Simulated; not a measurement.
**C₂H₁₁GeNSi: a spread of methods and bases**

Aim: run C₂H₁₁GeNSi under a spread of inputs, and see what each costs and gives.

Computed with an electronic-structure code, Gaussian basis. Level: the settings change from run to run.

## (1) The geometry

An earlier PBE0-D4 in a triple-zeta def2 set relaxation fixed the geometry.

SMILES `C[SiH](C)[NH][GeH3]`, 16 atoms, charge 0, spin multiplicity 1.

Atoms are counted from 1 here; the program's logs count them from 0.

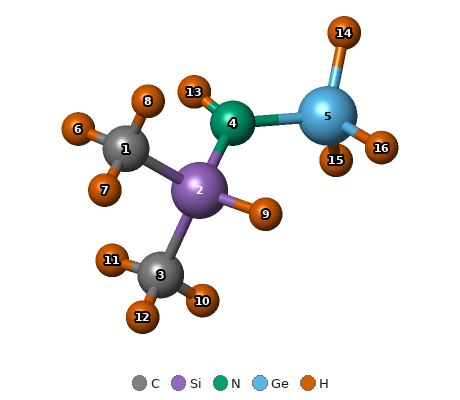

The structure; carbon grey, silicon purple, nitrogen teal, germanium blue, hydrogen orange; atoms are numbered from 1 in the order of the file.

## (2) wB97X-V/def2-TZVP

This run has multiplicity 3, restricted open-shell orbitals, atoms shaken by 0.03 Å, a grid of angular degree 47.

in.yaml reads:

```yaml
crystal:
  periodic: [false, false, false]
  atoms:
    - {symbol: C, position_ang: [-1.302381, 0.774119, 1.746595]}
    - {symbol: Si, position_ang: [0.074604, 0.220048, 0.512346]}
    - {symbol: C, position_ang: [1.110112, -1.059771, 1.280039]}
    - {symbol: N, position_ang: [-0.527291, -0.052459, -1.022024]}
    - {symbol: Ge, position_ang: [0.310633, 0.222123, -2.643592]}
    - {symbol: H, position_ang: [-1.960485, -0.080495, 1.863673]}
    - {symbol: H, position_ang: [-0.917155, 1.002225, 2.642807]}
    - {symbol: H, position_ang: [-1.794237, 1.653358, 1.341814]}
    - {symbol: H, position_ang: [0.997349, 1.521388, 0.349955]}
    - {symbol: H, position_ang: [1.900642, -1.447578, 0.667290]}
    - {symbol: H, position_ang: [0.431502, -2.025125, 1.473479]}
    - {symbol: H, position_ang: [1.477102, -0.785882, 2.284086]}
    - {symbol: H, position_ang: [-1.347338, -0.712167, -1.034754]}
    - {symbol: H, position_ang: [-0.790061, 0.402329, -3.701392]}
    - {symbol: H, position_ang: [1.109081, -1.028621, -3.037120]}
    - {symbol: H, position_ang: [1.228454, 1.476090, -2.523439]}
basis:
  gaussian: {orbitals: def2-TZVP, final_grid: {core_spheres: 20, valence_spheres: 16, degree: 47}}
magnetization: {spin_polarized: false, initial_magnetization: 2}
hamiltonian: {xc: {name: wB97X-V}}
```

Launch:

```console
> dft run in.yaml --threads 4 --pin off --events-out ev --progress --plain --max-ram 11315MiB
```

The log of the run:

```text
Functional definition: wB97X-V
  name "wB97X-V"
  cite "Mardirossian & Head-Gordon, Phys. Chem. Chem. Phys. 16, 9904 (2014) doi:10.1039/C3CP54374A"
  cite "Becke, J. Chem. Phys. 107, 8554 (1997) doi:10.1063/1.475007"
  cite "Vydrov & Van Voorhis, J. Chem. Phys. 133, 244103 (2010) doi:10.1063/1.3521275"
  parameter omega = 0.3/bohr
  parameter cx = 0.167
  parameter cx1 = 0.603
  parameter cx2 = 1.194
  parameter css0 = 0.556
  parameter css1 = -0.257
  parameter cos0 = 1.219
  parameter cos1 = -1.850
  parameter b = 6.0
  parameter c = 0.01
  exchange = spin_sum(e_x_unif_sr(omega)*poly(b97_u_x, 1 - cx, cx1, cx2)) + cx*exact_x_sr(omega) + exact_x_lr(omega)
  correlation = spin_sum(e_c_pw_same_spin*poly(b97_u_same, css0, css1))
      + integral(e_c_pw_opposite_spin*poly(b97_u_opposite, cos0, cos1)) + vv10(b, c)
1640 factors; their error is unknown
451 factors; integrals over basis functions are off by at most 9.1e-6 eV
mean field evaluation 1: about -68117.9353 eV, gradient 6.4e1 eV
mean field evaluation 2: about -68114.7114 eV, gradient 7.2e1 eV
mean field evaluation 4: about -68127.7745 eV, gradient 8.0e0 eV
mean field evaluation 8: about -68128.0963 eV, gradient 2.9e-1 eV
mean field evaluation 16: about -68128.2988 eV, gradient 7.0e-3 eV
mean field evaluation 32: about -68127.3189 eV, gradient 6.5e0 eV
mean field -68128.29878385 eV, -2503.6688012871 hartree, gradient 5.3e-5 eV, S^2 2.000000; 4 other end points of the search recorded, 0 dependent functions left out
reference -68128.29878228 eV, -2503.6688012294 hartree; 39, 37 occupied and 205, 207 virtual orbitals, 1640 factors
Total energy: -68128.29878228 eV, -2503.6688012294 hartree
```

It took 27 s on 4 threads of Arm Neoverse V1, shared host; peak memory 1.4 GiB.

## (3) wPBEh/aug-cc-pVDZ

This run has a point charge of 1.00 e beside it.

in.yaml reads:

```yaml
crystal:
  periodic: [false, false, false]
  atoms:
    - {symbol: C, position_ang: [-1.290837, 0.772094, 1.691961]}
    - {symbol: Si, position_ang: [0.102783, 0.294636, 0.542236]}
    - {symbol: C, position_ang: [1.077018, -1.113972, 1.297831]}
    - {symbol: N, position_ang: [-0.533027, -0.070090, -1.021050]}
    - {symbol: Ge, position_ang: [0.289431, 0.179396, -2.642297]}
    - {symbol: H, position_ang: [-1.997537, -0.054441, 1.813456]}
    - {symbol: H, position_ang: [-0.909109, 1.026392, 2.684409]}
    - {symbol: H, position_ang: [-1.840622, 1.632679, 1.305082]}
    - {symbol: H, position_ang: [1.030358, 1.444728, 0.336323]}
    - {symbol: H, position_ang: [1.901015, -1.413922, 0.645454]}
    - {symbol: H, position_ang: [0.441879, -1.990036, 1.458558]}
    - {symbol: H, position_ang: [1.500327, -0.825758, 2.264493]}
    - {symbol: H, position_ang: [-1.337050, -0.679925, -1.058599]}
    - {symbol: H, position_ang: [-0.794686, 0.420825, -3.708154]}
    - {symbol: H, position_ang: [1.129885, -1.046111, -3.064758]}
    - {symbol: H, position_ang: [1.207573, 1.400907, -2.500647]}
basis:
  gaussian: {orbitals: aug-cc-pVDZ, point_charges: [{charge: 1.00, position_ang: [4.744, -0.106, 0.662]}]}
hamiltonian: {xc: {name: wPBEh}}
output: {forces: true}
```

The command is unchanged.

The log of the run, cut to the lines that bear on the results:

```text
Functional definition: wPBEh
  name "wPBEh"
  cite "Heyd, Scuseria & Ernzerhof, J. Chem. Phys. 118, 8207 (2003) doi:10.1063/1.1564060"
  cite "Krukau, Vydrov, Izmaylov & Scuseria, J. Chem. Phys. 125, 224106 (2006) doi:10.1063/1.2404663"
  cite "Heyd & Scuseria, J. Chem. Phys. 120, 7274 (2004) doi:10.1063/1.1668634"
  cite "Ernzerhof & Perdew, J. Chem. Phys. 109, 3313 (1998) doi:10.1063/1.476928"
  cite "Perdew, Burke & Ernzerhof, Phys. Rev. Lett. 77, 3865 (1996) doi:10.1103/PhysRevLett.77.3865"
  parent pbe
[...]
2313 factors; integrals over basis functions are off by at most 9.4e-4 eV
284 factors; integrals over basis functions are off by at most 4.0e-7 eV
[...]
mean field -68125.81871241 eV, -2503.5776603425 hartree, gradient 4.4e-5 eV, S^2 0.000000; 0 other end points of the search recorded, 0 dependent functions left out
[...]
Atom 6 at    -0.909109     1.026392     2.684409 Å, force     0.025986     0.056832     0.208332 eV/Å
Atom 7 at    -1.840622     1.632679     1.305082 Å, force    -0.076624     0.139212    -0.082099 eV/Å
Atom 8 at     1.030358     1.444728     0.336323 Å, force     0.345215     0.167574    -0.032265 eV/Å
Atom 9 at     1.901015    -1.413922     0.645454 Å, force     0.237974    -0.242182    -0.316403 eV/Å
Atom 10 at     0.441879    -1.990036     1.458558 Å, force     0.002756    -0.176762     0.010837 eV/Å
Atom 11 at     1.500327    -0.825758     2.264493 Å, force     0.022177     0.041302     0.311985 eV/Å
Atom 12 at    -1.337050    -0.679925    -1.058599 Å, force    -0.192862    -0.088633    -0.002502 eV/Å
Atom 13 at    -0.794686     0.420825    -3.708154 Å, force     0.050481     0.006680     0.036475 eV/Å
Atom 14 at     1.129885    -1.046111    -3.064758 Å, force     0.091639    -0.051810     0.034728 eV/Å
Atom 15 at     1.207573     1.400907    -2.500647 Å, force     0.090665     0.066862     0.073118 eV/Å
Dipole moment:    -0.621849    -0.128113    -0.019330 e Å
```

It took 11 s on 4 threads of Arm Neoverse V1, shared host; peak memory 1.1 GiB.

Largest force 0.699 eV/Å, dipole 3.05 D.

## (4) B97M-V/6-31G*

Changes to in.yaml since step 3:

```diff
@@ -20,4 +20,4 @@
 basis:
-  gaussian: {orbitals: aug-cc-pVDZ, point_charges: [{charge: 1.00, position_ang: [4.744, -0.106, 0.662]}]}
-hamiltonian: {xc: {name: wPBEh}}
+  gaussian: {orbitals: "6-31G*"}
+hamiltonian: {xc: {name: B97M-V}}
 output: {forces: true}
```

The command is unchanged.

The log of the run:

```text
Functional definition: B97M-V
  name "B97M-V"
  cite "Mardirossian & Head-Gordon, J. Chem. Phys. 142, 074111 (2015) doi:10.1063/1.4907719"
  cite "Becke, J. Chem. Phys. 107, 8554 (1997) doi:10.1063/1.475007"
  cite "Vydrov & Van Voorhis, J. Chem. Phys. 133, 244103 (2010) doi:10.1063/1.3521275"
  # Of w^i u^j: cxij and so on, Table III.
  parameter cx00 = 1.000
  parameter cx01 = 1.308
  parameter cx02 = 1.901
  parameter cx10 = 0.416
  parameter cx11 = 3.070
  parameter css00 = 1.000
  parameter css02 = -1.855
  parameter css10 = -5.668
  parameter css32 = -20.497
  parameter css42 = -20.364
  parameter cos00 = 1.000
  parameter cos01 = 1.573
  parameter cos03 = -6.298
  parameter cos10 = 2.535
  parameter cos32 = -6.427
  parameter b = 6.0
  parameter c = 0.01
  gx(w, u) = cx00 + cx01*u + cx02*u^2 + (cx10 + cx11*u)*w
  gss(w, u) = css00 + css02*u^2 + css10*w + (css32*w^3 + css42*w^4)*u^2
  gos(w, u) = cos00 + cos01*u + cos03*u^3 + cos10*w + cos32*w^3*u^2
  exchange = spin_sum(e_x_unif_s*gx(b97_w, b97_u_x))
  correlation = spin_sum(e_c_pw_mod_same_spin*gss(b97_w, b97_u_same))
      + integral(e_c_pw_mod_opposite_spin*gos(b97_w_opposite, b97_u_opposite)) + vv10(b, c)
1575 factors; their error is unknown
mean field evaluation 1: about -68106.5776 eV, gradient 7.8e1 eV
mean field evaluation 2: about -68081.9885 eV, gradient 1.2e2 eV
mean field evaluation 4: about -68119.3825 eV, gradient 7.4e0 eV
mean field evaluation 8: about -68119.5151 eV, gradient 4.0e-1 eV
mean field evaluation 16: about -68119.4321 eV, gradient 6.3e-4 eV
mean field -68119.43212135 eV, -2503.3429574502 hartree, gradient 2.4e-5 eV, S^2 0.000000; 0 other end points of the search recorded, 0 dependent functions left out
the calculation of the forces begins
reference -68119.43218560 eV, -2503.3429598114 hartree; 38, 38 occupied and 83, 83 virtual orbitals, 1575 factors
Total energy: -68119.43218560 eV, -2503.3429598114 hartree
Atom 0 at    -1.290837     0.772094     1.691961 Å, force     0.024864     0.005125    -0.021179 eV/Å
Atom 1 at     0.102783     0.294636     0.542236 Å, force     0.056728    -0.008905     0.154284 eV/Å
Atom 2 at     1.077018    -1.113972     1.297831 Å, force    -0.008533     0.042687    -0.002321 eV/Å
Atom 3 at    -0.533027    -0.070090    -1.021050 Å, force    -0.075761     0.074371    -0.110042 eV/Å
Atom 4 at     0.289431     0.179396    -2.642297 Å, force    -0.009799    -0.011374     0.036519 eV/Å
Atom 5 at    -1.997537    -0.054441     1.813456 Å, force    -0.025837     0.035177     0.030920 eV/Å
Atom 6 at    -0.909109     1.026392     2.684409 Å, force    -0.050490     0.001419     0.001757 eV/Å
Atom 7 at    -1.840622     1.632679     1.305082 Å, force    -0.021513    -0.019042     0.043869 eV/Å
Atom 8 at     1.030358     1.444728     0.336323 Å, force     0.048770     0.064327    -0.028424 eV/Å
Atom 9 at     1.901015    -1.413922     0.645454 Å, force     0.001768    -0.032417     0.039442 eV/Å
Atom 10 at     0.441879    -1.990036     1.458558 Å, force     0.044179    -0.020714     0.017651 eV/Å
Atom 11 at     1.500327    -0.825758     2.264493 Å, force     0.018074    -0.052450     0.000095 eV/Å
Atom 12 at    -1.337050    -0.679925    -1.058599 Å, force    -0.048560    -0.057707    -0.026881 eV/Å
Atom 13 at    -0.794686     0.420825    -3.708154 Å, force    -0.056550     0.005582    -0.074085 eV/Å
Atom 14 at     1.129885    -1.046111    -3.064758 Å, force     0.064980    -0.071241    -0.068317 eV/Å
Atom 15 at     1.207573     1.400907    -2.500647 Å, force     0.037680     0.045163     0.006710 eV/Å
Dipole moment:    -0.173973    -0.193591     0.071908 e Å
```

It took 9 s on 4 threads of Arm Neoverse V1, shared host; peak memory 0.29 GiB.

Largest force 0.165 eV/Å, dipole 1.30 D.

## (5) B3LYP5/aug-cc-pVTZ

Options: charge +1, multiplicity 2.

Changes to in.yaml since step 4:

```diff
@@ -20,4 +20,6 @@
 basis:
-  gaussian: {orbitals: "6-31G*"}
-hamiltonian: {xc: {name: B97M-V}}
+  gaussian: {orbitals: aug-cc-pVTZ}
+total_charge: 1
+magnetization: {spin_polarized: true, initial_magnetization: 1}
+hamiltonian: {xc: {name: B3LYP5}}
 output: {forces: true}
```

The command is unchanged.

The log of the run, cut to the lines that bear on the results:

```text
Functional definition: B3LYP5
  name "B3LYP5"
  cite "Stephens, Devlin, Chabalowski & Frisch, J. Phys. Chem. 98, 11623 (1994) doi:10.1021/j100096a001"
  cite "Becke, Phys. Rev. A 38, 3098 (1988) doi:10.1103/PhysRevA.38.3098"
  cite "Lee, Yang & Parr, Phys. Rev. B 37, 785 (1988) doi:10.1103/PhysRevB.37.785"
  cite "Vosko, Wilk & Nusair, Can. J. Phys. 58, 1200 (1980) doi:10.1139/p80-159"
[...]
2141 factors; their error is unknown
[...]
mean field -68129.24848322 eV, -2503.7037020952 hartree, gradient 5.0e-5 eV, S^2 0.757505; 0 other end points of the search recorded, 0 dependent functions left out
[...]
reference -68129.24884466 eV, -2503.7037153778 hartree; 38, 37 occupied and 462, 463 virtual orbitals, 2141 factors
Total energy: -68129.24884466 eV, -2503.7037153778 hartree
Atom 0 at    -1.290837     0.772094     1.691961 Å, force    -0.671682    -0.107308     0.043228 eV/Å
[...]
Atom 6 at    -0.909109     1.026392     2.684409 Å, force     0.177291    -0.042609    -0.153240 eV/Å
Atom 7 at    -1.840622     1.632679     1.305082 Å, force     0.070830    -0.028007     0.000740 eV/Å
Atom 8 at     1.030358     1.444728     0.336323 Å, force    -0.110236    -0.240181    -0.210784 eV/Å
Atom 9 at     1.901015    -1.413922     0.645454 Å, force    -0.069222     0.093153    -0.009877 eV/Å
Atom 10 at     0.441879    -1.990036     1.458558 Å, force    -0.002742     0.105644    -0.026986 eV/Å
Atom 11 at     1.500327    -0.825758     2.264493 Å, force    -0.220808     0.390458    -0.129135 eV/Å
Atom 12 at    -1.337050    -0.679925    -1.058599 Å, force    -0.473333    -0.172580     0.005896 eV/Å
Atom 13 at    -0.794686     0.420825    -3.708154 Å, force    -0.066230    -0.130614     0.263060 eV/Å
Atom 14 at     1.129885    -1.046111    -3.064758 Å, force    -0.185572    -0.162218     0.362961 eV/Å
Atom 15 at     1.207573     1.400907    -2.500647 Å, force    -0.116793    -0.155648     0.188885 eV/Å
Dipole moment:    -0.209685    -0.306321     0.315801 e Å
```

It took 59 s on 4 threads of Arm Neoverse V1, shared host; peak memory 3.7 GiB.

Largest force 2.728 eV/Å, ⟨S²⟩ 0.758.

## (6) revPBE/x2c-TZVPPall

Options: D3(BJ) with three-body dispersion.

Changes to in.yaml since step 5:

```diff
@@ -20,6 +20,4 @@
 basis:
-  gaussian: {orbitals: aug-cc-pVTZ}
-total_charge: 1
-magnetization: {spin_polarized: true, initial_magnetization: 1}
-hamiltonian: {xc: {name: B3LYP5}}
+  gaussian: {orbitals: x2c-TZVPPall}
+hamiltonian: {xc: {name: revPBE}, dispersion: d3bjatm}
 output: {forces: true}
```

Launched as before.

The log of the run:

```text
Functional definition: revPBE
  name "revPBE"
  cite "Zhang & Yang, Phys. Rev. Lett. 80, 890 (1998) doi:10.1103/PhysRevLett.80.890"
  cite "Perdew, Burke & Ernzerhof, Phys. Rev. Lett. 77, 3865 (1996) doi:10.1103/PhysRevLett.77.3865"
  parameter kappa = 1.245
  parameter beta = 0.06672455060314922
  exchange = pbe_x(kappa = kappa, mu = beta*pi^2/3)
  correlation = pbe_c(beta = beta)
1846 factors; their error is unknown
mean field evaluation 1: about -68724.6495 eV, gradient 1.1e2 eV
mean field evaluation 2: about -68635.7353 eV, gradient 1.8e2 eV
mean field evaluation 4: about -68746.9831 eV, gradient 1.6e1 eV
mean field evaluation 8: about -68747.6309 eV, gradient 3.7e-1 eV
mean field evaluation 16: about -68747.6006 eV, gradient 1.3e-3 eV
mean field -68747.60063859 eV, -2526.4277246707 hartree, gradient 2.4e-5 eV, S^2 0.000000; 0 other end points of the search recorded, 0 dependent functions left out
the calculation of the forces begins
reference -68747.60070682 eV, -2526.4277271781 hartree; 38, 38 occupied and 299, 299 virtual orbitals, 1846 factors
Total energy: -68748.47758003 eV, -2526.4599516745 hartree
Relativity: scalar
Atom 0 at    -1.290837     0.772094     1.691961 Å, force    -0.057500     0.025343     0.038187 eV/Å
Atom 1 at     0.102783     0.294636     0.542236 Å, force     0.167219     0.123491     0.121554 eV/Å
Atom 2 at     1.077018    -1.113972     1.297831 Å, force     0.045374    -0.045524     0.033223 eV/Å
Atom 3 at    -0.533027    -0.070090    -1.021050 Å, force    -0.136646     0.078642     0.036146 eV/Å
Atom 4 at     0.289431     0.179396    -2.642297 Å, force     0.174607     0.049187    -0.345675 eV/Å
Atom 5 at    -1.997537    -0.054441     1.813456 Å, force    -0.143450    -0.166876     0.025071 eV/Å
Atom 6 at    -0.909109     1.026392     2.684409 Å, force     0.076034     0.049509     0.203842 eV/Å
Atom 7 at    -1.840622     1.632679     1.305082 Å, force    -0.118034     0.174915    -0.073505 eV/Å
Atom 8 at     1.030358     1.444728     0.336323 Å, force     0.090598     0.118564    -0.022970 eV/Å
Atom 9 at     1.901015    -1.413922     0.645454 Å, force     0.167511    -0.064060    -0.131781 eV/Å
Atom 10 at     0.441879    -1.990036     1.458558 Å, force    -0.129692    -0.177717     0.032517 eV/Å
Atom 11 at     1.500327    -0.825758     2.264493 Å, force     0.089530     0.051096     0.202847 eV/Å
Atom 12 at    -1.337050    -0.679925    -1.058599 Å, force    -0.260791    -0.205471    -0.037844 eV/Å
Atom 13 at    -0.794686     0.420825    -3.708154 Å, force    -0.080550     0.014672    -0.070431 eV/Å
Atom 14 at     1.129885    -1.046111    -3.064758 Å, force     0.067258    -0.096692    -0.034012 eV/Å
Atom 15 at     1.207573     1.400907    -2.500647 Å, force     0.048531     0.070921     0.022830 eV/Å
Dipole moment:    -0.151289    -0.154607     0.059262 e Å
```

Wall time 6 s (4 threads of Arm Neoverse V1, shared host); peak memory 0.6 GiB.

Largest force 0.390 eV/Å, dipole 1.08 D.

## (7) PBEsol/6-31G*

Options: atoms shaken by 0.15 Å, a grid of angular degree 23, D3(BJ) with three-body dispersion.

in.yaml reads:

```yaml
crystal:
  periodic: [false, false, false]
  atoms:
    - {symbol: C, position_ang: [-1.339758, 0.673228, 1.550889]}
    - {symbol: Si, position_ang: [0.061067, 0.098386, 0.639573]}
    - {symbol: C, position_ang: [1.200230, -0.904726, 1.029033]}
    - {symbol: N, position_ang: [-0.787095, -0.017124, -1.065317]}
    - {symbol: Ge, position_ang: [0.039926, 0.358060, -3.088248]}
    - {symbol: H, position_ang: [-1.793485, -0.071098, 1.776029]}
    - {symbol: H, position_ang: [-0.824254, 0.742831, 2.547015]}
    - {symbol: H, position_ang: [-1.812847, 1.521321, 1.382690]}
    - {symbol: H, position_ang: [0.991308, 1.254133, 0.425832]}
    - {symbol: H, position_ang: [1.900034, -1.379953, 0.674211]}
    - {symbol: H, position_ang: [0.385425, -1.953642, 1.452570]}
    - {symbol: H, position_ang: [1.246055, -0.758744, 2.181382]}
    - {symbol: H, position_ang: [-1.218759, -0.567676, -0.928706]}
    - {symbol: H, position_ang: [-0.762080, 0.253326, -3.718556]}
    - {symbol: H, position_ang: [1.369820, -0.863230, -3.173328]}
    - {symbol: H, position_ang: [1.294205, 1.301757, -2.550011]}
basis:
  gaussian: {orbitals: "6-31G*", final_grid: {core_spheres: 8, valence_spheres: 7, degree: 23}}
hamiltonian: {xc: {name: PBEsol}, dispersion: d3bjatm}
output: {forces: true}
```

The command is unchanged.

The log of the run, cut to the lines that bear on the results:

```text
Functional definition: PBEsol
  name "PBEsol"
  cite "Perdew et al., Phys. Rev. Lett. 100, 136406 (2008) doi:10.1103/PhysRevLett.100.136406"
  cite "Perdew, Burke & Ernzerhof, Phys. Rev. Lett. 77, 3865 (1996) doi:10.1103/PhysRevLett.77.3865"
  parent pbesol
[...]
1575 factors; their error is unknown
[...]
mean field -68024.85130201 eV, -2499.8671764487 hartree, gradient 1.7e-5 eV, S^2 0.000000; 0 other end points of the search recorded, 0 dependent functions left out
[...]
reference -68024.85134569 eV, -2499.8671780539 hartree; 38, 38 occupied and 83, 83 virtual orbitals, 1575 factors
Total energy: -68025.01611860 eV, -2499.8732333467 hartree
Atom 0 at    -1.339758     0.673228     1.550889 Å, force     8.570984     4.004108     1.778448 eV/Å
Atom 1 at     0.061067     0.098386     0.639573 Å, force    -5.389001     8.738947    -9.274913 eV/Å
[...]
Atom 6 at    -0.824254     0.742831     2.547015 Å, force    -0.166890     0.828252     0.209230 eV/Å
Atom 7 at    -1.812847     1.521321     1.382690 Å, force    -2.403107     4.202066    -1.421906 eV/Å
Atom 8 at     0.991308     1.254133     0.425832 Å, force    -0.037525     0.956791    -0.076584 eV/Å
Atom 9 at     1.900034    -1.379953     0.674211 Å, force     8.187406    -4.809371    -4.275952 eV/Å
Atom 10 at     0.385425    -1.953642     1.452570 Å, force     1.699587     1.545616    -1.470745 eV/Å
Atom 11 at     1.246055    -0.758744     2.181382 Å, force     1.231315     0.448220    -1.140000 eV/Å
Atom 12 at    -1.218759    -0.567676    -0.928706 Å, force   -25.280393   -31.612056     6.083836 eV/Å
Atom 13 at    -0.762080     0.253326    -3.718556 Å, force   -23.303329    -2.503966   -18.754647 eV/Å
Atom 14 at     1.369820    -0.863230    -3.173328 Å, force    -1.887064     0.974104    -0.483917 eV/Å
Atom 15 at     1.294205     1.301757    -2.550011 Å, force    -1.803897    -0.016299    -0.845527 eV/Å
Dipole moment:    -0.126614    -0.252175     0.158594 e Å
```

It took 1.2 s on 4 threads of Arm Neoverse V1, shared host.

Largest force 42.272 eV/Å, dipole 1.55 D.

[end of part 1 of 2]
